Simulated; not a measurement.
# Li9S3N (Pm-3m): S_i (8-fold void), q = −1, part 2 of 2

Aim: the structure, spin and electronic states of S_i (8-fold void) in Li9S3N (Pm-3m) with charge −1. The model is a cell of 104 host atoms with 1 S put in.

Plane-wave PAW DFT, PBEsol and LDA; relaxation and single points of a defect supercell at fixed charge in a uniform background.

So far: Set-up; Relaxing the atoms, PBEsol.

## (3) Single point on the relaxed structure

Level of this step: plane-wave PAW DFT, PBEsol; single point of a charged defect supercell on the structure relaxed with PBEsol.

Defect states can disperse in a cell of this size, so the energy is taken again at a 2×2×2 shifted mesh, on the relaxed structure. This run also reports how far each state near the gap is spread, and the spin density at the nuclei.

The sampling is now a 2×2×2 shifted mesh.

File qm1_M1.point/input.yaml:

```yaml
crystal:
  checkpoint: "../qm1_M1.relax.run"
  host: checkpoint
total_charge: -1
basis:
  ecutwfc: 420
  xc_grid: 2
hamiltonian:
  xc: pbesol
kpoints:
  mp_grid: { grid: [2, 2, 2], shift: [0.5, 0.5, 0.5] }
magnetization:
  spin_polarized: true
  initial_magnetization: 1
  spin_locking: { lock_magnetization: hard }
scf:
  occupations: { method: fermi_dirac, width: 0.01 }
  max_iter: 100
output:
  forces: true
  eigenvalues: true
  charged_corrections:
    epsilon: 4.54
    static_epsilon: 11.18
    defect_position: [0.0, 0.0, 0.25]
  eigenstates: { localisation: true }
  populations: true
  efg: {}
checkpoint:
  read: "../qm1_M1.relax.run"
  write: "../qm1_M1.point.run"
  compress: false
  write_wavefunctions: false
  write_every: 100000
```

Run with:

```
> dft run input.yaml --threads 4 --pin off --max-ram 7536MiB --backend cpu --events-out ev --progress --plain --runs-dir out
```

Numbers of over 12 decimals in the logs are rounded to 6 here.

What it wrote:

```text
[...]
crystal.checkpoint: the structure is that of <dir>, a `relax` run, at its step 5: its result, under pbesol at a charge of -1 e; 105 atoms read, 0 with a starting moment; crystal.structure_sha256 for this input is
[...]
Crystal: 105 atoms, lattice volume = 1298.402 Å³
Basis set: ecut = 420 eV, 25413 PW (Γ), exchange–correlation on 150×150×150 points (8 copies of the dense FFT grid, shifted against one another)
Bands: 309, of which v1, the nominal top of the filled ones, is band 204 counted from 1 (203 counted from 0)
Symmetry: 1 space group operations
[...]
k-points: 4 of 8 (time reversal used)
[...]
Stability of the state it starts from, as read at its close in the collinear treatment: not read negative (Ritz values of 1 − χ₀K, real part plus size of imaginary part, from 1.1 to 1.2, by its mixing steps under no symmetry); [...]
Starting moments: Σ|m| = 1 μB on 105 of 105 sites; this step starts from the density that it was given
[...]
iter 1 solved again at ethr=2.82e-7 eV; its pass at ethr=3.10e-3 eV (dr2=1.15e-3 eV) is discarded
[...]
SCF iter   8: F=-39869.340445 eV  HF=-39869.340445 eV  |F-HF|=2.76e-10  |Δ(HF+E_count)|=   1.62e-9  Δρ=1.52e-7 (↑1.18e-7 ↓1.52e-7)  dr2=3.22e-10  dr2_m=1.41e-10  M=1.000 μB ∫|m|=1.125 μB  ethr=4.51e-12  ⟨swp⟩=3.0  Hψ=4236  notcnv=0
SCF 1 converged in 8 iterations: F = -39869.340445 eV  dr2 = 3.22e-10
[...]
SCF converged after 8 iterations
[...]
Magnetization: 1.0000 μB (204.0000 up, 203.0000 down)
Absolute magnetization: 1.1247 μB (∫|ρ↑−ρ↓|, with the PAW one-centre terms)
[...]
Per-site moments (μB) at R_I (Å): [(1.658770549159092e-5, 0.849469), (0.00159618, 0.898571), (3.0112804805872653e-5, 0.845551), [... 102 left out ...]
Free energy (F): -39869.340445 eV
[...]
Internal energy: -39869.340445 eV  (E = F + TS)
E sigma→0 (E₀):  -39869.340445 eV
Fermi energy:    4.828151 (↑ 5.626060, ↓ 4.817294) eV
[...]
--- Forces (eV/Å), atoms counted from 1 ---
  atom   1  Li    -0.00440139    -0.00594399    -0.00775607
  atom   2  Li    -0.00705805    -0.00817677     0.00023655
  [... 6 atoms left out ...]
  atom   9  Li     0.00079469     0.00212514     0.00600706
  [... 3 atoms left out ...]
  atom  13  N     -0.00738579    -0.00396411     0.00316837
  [... 16 atoms left out ...]
  atom  30  Li     0.00290765     0.00603130    -0.00466902
  [... 3 atoms left out ...]
  atom  34  Li    -0.00596245    -0.00397743     0.00571674
  [... 18 atoms left out ...]
  atom  53  Li     0.00009241    -0.00916115     0.00574358
  [... 3 atoms left out ...]
  atom  57  Li     0.00506328     0.00309471    -0.00511529
  [... 23 atoms left out ...]
  atom  81  Li     0.00898486     0.01000362    -0.00021146
  [... 2 atoms left out ...]
  atom  84  Li    -0.00415198    -0.00433790    -0.00587251
  [... 20 atoms left out ...]
  atom 105  S     -0.00072282     0.00077110    -0.00196842
  max |Σ_I F_I| component: 5.51e-6 eV/Å
--- PAW observables at the nuclei: V_zz in 10²¹ V/m², potentials from the cell's mean, atoms counted from 1 ---
  [... 2 lines on atoms farther from the defect left out ...]
  atom   2  Li V_zz =    +0.175065   η = 0.3847   by run symmetry: allowed
            electrostatic potential = -166.073027 V   contact ρ = 93.063139 e/Å³   contact ρ_s (e/Å³): all electrons -0.015491, valence -0.015013
  [... 12 lines on atoms farther from the defect left out ...]
  atom   9  Li V_zz =    +0.175831   η = 0.3642   by run symmetry: allowed
[...]
atom  13  N  V_zz =    +2.843467   η = 0.0162   by run symmetry: allowed
[...]
atom  30  Li V_zz =    +0.170935   η = 0.3713   by run symmetry: allowed
[...]
atom  34  Li V_zz =    +0.171521   η = 0.3704   by run symmetry: allowed
[...]
atom  53  Li V_zz =    +0.170589   η = 0.3721   by run symmetry: allowed
[...]
atom  57  Li V_zz =    +0.170884   η = 0.3698   by run symmetry: allowed
[...]
atom  81  Li V_zz =    +0.175187   η = 0.3848   by run symmetry: allowed
[...]
atom  84  Li V_zz =    +0.175740   η = 0.3645   by run symmetry: allowed
[...]
atom 105  S  V_zz =   +12.894493   η = 0.0029   by run symmetry: allowed
[...]
--- Charged-cell corrections in eV (Makov–Payne, q = -1.000 e, ε = 4.540 of the electrons, 11.180 with the ions) ---
[...]
E_corr1          = +0.412447  (monopole, q²α_M/2εL)
  F Makov-Payne    = n/a  (the rows are of the electrons' constant alone; dft place-levels tells what screens the charge)
[...]
--- Band table (eV; the first three rows and the last of 8) ---
[...]
[... further k-points left out ...]
--- Löwdin populations: 105 sites ---
  site symbol       q [e]    m [muB]
     0     Li      2.3633     0.0001
     1     Li      2.3521    -0.0031
  [... 6 atoms left out ...]
     8     Li      2.3521    -0.0031
  [... 3 atoms left out ...]
    12      N      6.5243     0.3268
  [... 16 atoms left out ...]
    29     Li      2.3525    -0.0031
  [... 3 atoms left out ...]
    33     Li      2.3525    -0.0031
  [... 18 atoms left out ...]
    52     Li      2.3525    -0.0031
  [... 3 atoms left out ...]
    56     Li      2.3525    -0.0031
  [... 23 atoms left out ...]
    80     Li      2.3521    -0.0031
  [... 2 atoms left out ...]
    83     Li      2.3521    -0.0031
  [... 20 atoms left out ...]
   104      S      7.0462     0.3121
  spilling = 0.016120 (of n_electrons = 407.000000)
```

Run time: 5.7 min. Hardware: 4 threads of Arm Neoverse V2, shared host; peak memory 5.1 GiB.

Under PBEsol at a 2×2×2 shifted mesh the largest force component on this structure is 0.01 eV/Å.

From eigenstates.tsv, first k-point; energies on the run's zero. The participation number counts the atoms that a state is spread over, of 105; bands count from 0.

```csv
spin,band,energy (eV),occupation,participation,largest share on,share
down,197,3.654,1.00,13.9,N65,0.13
down,198,3.687,1.00,23.6,N13,0.08
down,199,3.720,1.00,21.0,N78,0.10
down,200,3.787,1.00,10.4,N13,0.21
down,201,4.450,1.00,7.2,S105,0.33
down,202,4.505,1.00,7.2,S105,0.33
down,203,5.130,0.00,6.4,N26,0.23
down,204,6.725,0.00,91.6,Li44,0.01
down,205,6.967,0.00,96.5,Li19,0.01
down,206,7.215,0.00,63.3,Li7,0.04
down,207,7.634,0.00,97.1,Li54,0.02
up,198,3.644,1.00,12.5,N65,0.14
up,199,3.705,1.00,21.1,N65,0.10
up,200,3.708,1.00,17.9,N78,0.11
up,201,4.379,1.00,7.7,S105,0.32
up,202,4.441,1.00,7.6,S105,0.32
up,203,4.526,1.00,6.4,S105,0.24
up,204,6.727,0.00,91.5,Li44,0.01
up,205,6.950,0.00,95.5,Li19,0.02
up,206,7.204,0.00,62.4,Li20,0.04
up,207,7.617,0.00,97.4,Li54,0.01
up,208,7.646,0.00,97.2,Li15,0.02
```

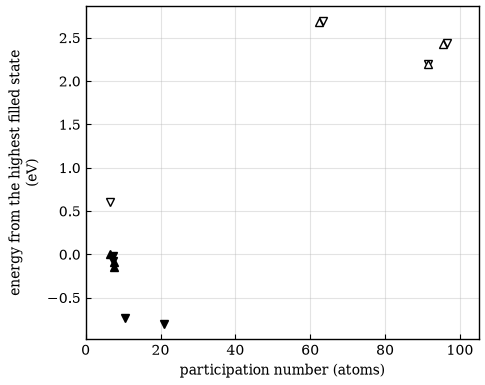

States next to the filling edge at the first k-point: energy against spread. Filled marks are occupied, open marks empty; triangles up and down are the spins.

Under PBEsol at the first k-point of a 2×2×2 shifted mesh, the highest filled state is spin up, spread over 6 of 105 atoms, and the lowest empty one, 0.60 eV above it, is spin down, spread over 6 of 105 atoms.

Valence electrons by atom (Löwdin), nearest atoms first, with the excess over far atoms of the same element, which can also hold differences between inequivalent host sites (the log counts sites from 0):

```csv
atom,distance from the centre (Å),electrons,excess
S105,0.01,7.046,-0.049
Li84,2.27,2.352,-0.012
Li30,2.27,2.353,-0.012
Li57,2.27,2.353,-0.012
Li2,2.27,2.352,-0.012
Li34,2.28,2.352,-0.012
Li9,2.28,2.352,-0.012
Li53,2.28,2.353,-0.012
```

The largest moments in the atoms' spheres: N26 0.24, N13 0.24, S105 0.19, S77 0.00, S50 0.00, S25 0.00 μB.

Isotropic hyperfine couplings from the contact spin densities (Fermi contact term with core polarisation, no dipolar part), the largest:

```csv
atom,isotope,distance from the centre (Å),contact spin density (e/Å³),A (MHz)
N26,14N,2.85,0.444,21.2
N13,14N,2.84,0.439,21.0
S105,33S,0.01,0.103,5.3
Li97,7Li,4.28,0.0187,4.8
Li22,7Li,4.27,0.0186,4.8
Li15,7Li,4.28,0.0184,4.7
Li43,7Li,4.27,0.0184,4.7
Li47,7Li,4.26,0.0183,4.7
Li94,7Li,4.27,0.0183,4.7
Li70,7Li,4.27,0.0182,4.7
```

## (4) Single point, LDA

LDA on the same structure is run to see how far the result rests on the functional, though not on the errors that semilocal functionals share; the sampling changes too, to one point at (¼, ¼, ¼), so differences hold both changes.

The sampling is now one point at (¼, ¼, ¼).

File qm1_M1.lda/input.yaml:

```yaml
crystal:
  checkpoint: "../qm1_M1.relax.run"
  host: checkpoint
total_charge: -1
basis:
  ecutwfc: 420
  xc_grid: 2
hamiltonian:
  xc: lda
kpoints:
  mp_grid: { grid: [1, 1, 1], shift: [0.25, 0.25, 0.25] }
magnetization:
  spin_polarized: true
  initial_magnetization: 1
  spin_locking: { lock_magnetization: hard }
scf:
  occupations: { method: fermi_dirac, width: 0.01 }
  max_iter: 100
output:
  forces: true
  eigenvalues: true
  charged_corrections:
    epsilon: 4.54
    static_epsilon: 11.18
    defect_position: [0.0, 0.0, 0.25]
checkpoint:
  write: "../qm1_M1.lda.run"
  compress: false
  write_wavefunctions: false
  write_every: 100000
```

What it wrote:

```text
[...]
Crystal: 105 atoms, lattice volume = 1298.402 Å³
Basis set: ecut = 420 eV, 25413 PW (Γ), exchange–correlation on 150×150×150 points (8 copies of the dense FFT grid, shifted against one another)
Bands: 309, of which v1, the nominal top of the filled ones, is band 204 counted from 1 (203 counted from 0)
Symmetry: 1 space group operations
[...]
k-points: 1
[...]
Starting moments: Σ|m| = 1 μB on 3 of 105 sites
[...]
SCF iter   1: F=—  HF=-39371.427983 eV  |F-HF|=—  |Δ(HF+E_count)|=         —  Δρ=2.13e-2 (↑1.89e-2 ↓2.13e-2)  dr2=4.99e1  dr2_m=1.35e-1  M=1.000 μB ∫|m|=1.180 μB  β_m=0.30  ethr=3.10e-3  ⟨swp⟩=6.0  Hψ=2626  notcnv=0  defer=161
[...]
--- Forces (eV/Å), atoms counted from 1 ---
  atom   1  Li     0.01701937    -0.03723767     0.00844289
  atom   2  Li    -0.04145425    -0.04246080    -0.00247539
  [... 6 atoms left out ...]
  atom   9  Li    -0.04643747    -0.04534288     0.00008740
  [... 3 atoms left out ...]
  atom  13  N     -0.00014551     0.00306544    -0.02893567
  [... 16 atoms left out ...]
  atom  30  Li    -0.04282952     0.04198233     0.00049250
  [... 3 atoms left out ...]
  atom  34  Li    -0.04210443     0.04164867     0.00049208
  [... 18 atoms left out ...]
  atom  53  Li     0.04600822    -0.04496728     0.00025764
  [... 3 atoms left out ...]
  atom  57  Li     0.04104166    -0.04273530     0.00037627
  [... 23 atoms left out ...]
  atom  81  Li     0.04308290     0.04459323     0.00252853
  [... 2 atoms left out ...]
  atom  84  Li     0.04331965     0.04301298     0.00005208
  [... 20 atoms left out ...]
  atom 105  S     -0.00061358     0.00098534    -0.00190852
  max |Σ_I F_I| component: 1.65e-6 eV/Å
[...]
E_corr1          = +0.412447  (monopole, q²α_M/2εL)
[...]
--- Band table (eV) ---
[...]
[key lines of the parts left out:]
SCF converged after 13 iterations
Magnetization: 1.0000 μB (204.0000 up, 203.0000 down)
Free energy (F): -39357.902594 eV
Fermi energy:    4.631111 (↑ 5.462848, ↓ 4.613511) eV
```

Elapsed: 74 s, on 4 threads; peak memory 3.8 GiB.

Under LDA at one point at (¼, ¼, ¼) the largest force component on this structure is 0.05 eV/Å. Filled and empty levels lie 0.50 eV apart, against 0.61 eV under PBEsol at the same k-points.

The largest moments in the atoms' spheres: N26 0.24, N13 0.23, S105 0.20, S77 0.00, S25 0.00, S50 0.00 μB.

From the caveats of place-levels on the PBEsol run of this state at a 2×2×2 shifted mesh, each cut to its opening words:

- charge −1 (1 μB): it parts from the run at its places by a charge that spreads by about 2.6 Å along one vector (1.9 Å or more is wide), by its potential at epsilon 4.54, taken [...]
- charge −1 (1 μB): its alignment with the host at atomic sites is doubtful: the mean over the far sites moves by +0.0519 eV from their farther parts to their nearer, more than [...]
- charge −1 (1 μB): 2 of its atoms bear a moment where their sites in the host bear none, a quarter or more of an element's: the host was run without spin, so run it with spin

## (5) What came out

| Quantity | Value |
| --- | --- |
| charge | −1 |
| total moment | 1.00 μB, locked in the input |
| energy gained in the first finished relaxation of this state as set up | 2.51 eV, from the start as set up |
| largest displacement from the places given at the start (PBEsol) | 0.32 Å |
| neighbours of S105 (PBEsol) | Li 2.27, Li 2.27, Li 2.27, Li 2.28, Li 2.28, Li 2.28, Li 2.28, Li 2.28 Å |
| highest filled state at the first k-point | spin up, spread over 6 of 105 atoms |
| lowest empty state at the first k-point | 0.60 eV above it, spin down, spread over 6 of 105 atoms |
| largest moment in an atom's sphere | 0.24 μB on N26; 1 other comes within a tenth of that |
| largest contact hyperfine coupling | 21 MHz (14N, N26) |
| largest moment in an atom's sphere | 0.24 μB on N26; 1 other comes within a tenth of that |

What this shows: At charge −1 the cell relaxes by 2.51 eV from its start (a figure that depends in part on that start) in its first finished relaxation; after the last one (PBEsol) atoms stand up to 0.32 Å from the places given at the start; at the first k-point the highest filled state is spread over 6 of 105 atoms and the lowest empty one lies 0.60 eV above it. place-levels (PBEsol) holds charge −1 at 1 μB, and puts (0/−1) at 2.78 eV (no change of the lowest state) and (−1/−2) at 1.38 eV (no change of the lowest state) above the valence top, with a gap of 2.37 eV. The energy fell by 2.505 eV from the randomly displaced start; against the sites as typed, S12 ends farthest off, by 0.32 Å, once the mean shift is taken out. Against a neutral run at the same places, place-levels reads the difference in charge as wide (2.56 Å where it is widest against the cell, wide from 1.89 Å); the carrier so read can be that of either run. What this leaves open: PBEsol makes the gap too small and tends to spread out bound carriers.

[Logs are printed without paths, hosts, clocks, repeated set-up lines and the standing remarks that a program may print on its own settings, such as how far it seeks lower states.]

[Hosts, paths, dates, database ids (printed as entryN), source tags and the programs' standing remarks are cut or masked in the printed files.]

[A defect's name tells the site on which it was built; relaxed atoms can leave that site.]

[For some hosts the program warned that the k-mesh of the response run may be too coarse for force constants and the static dielectric constant; such warnings are not shown here.]
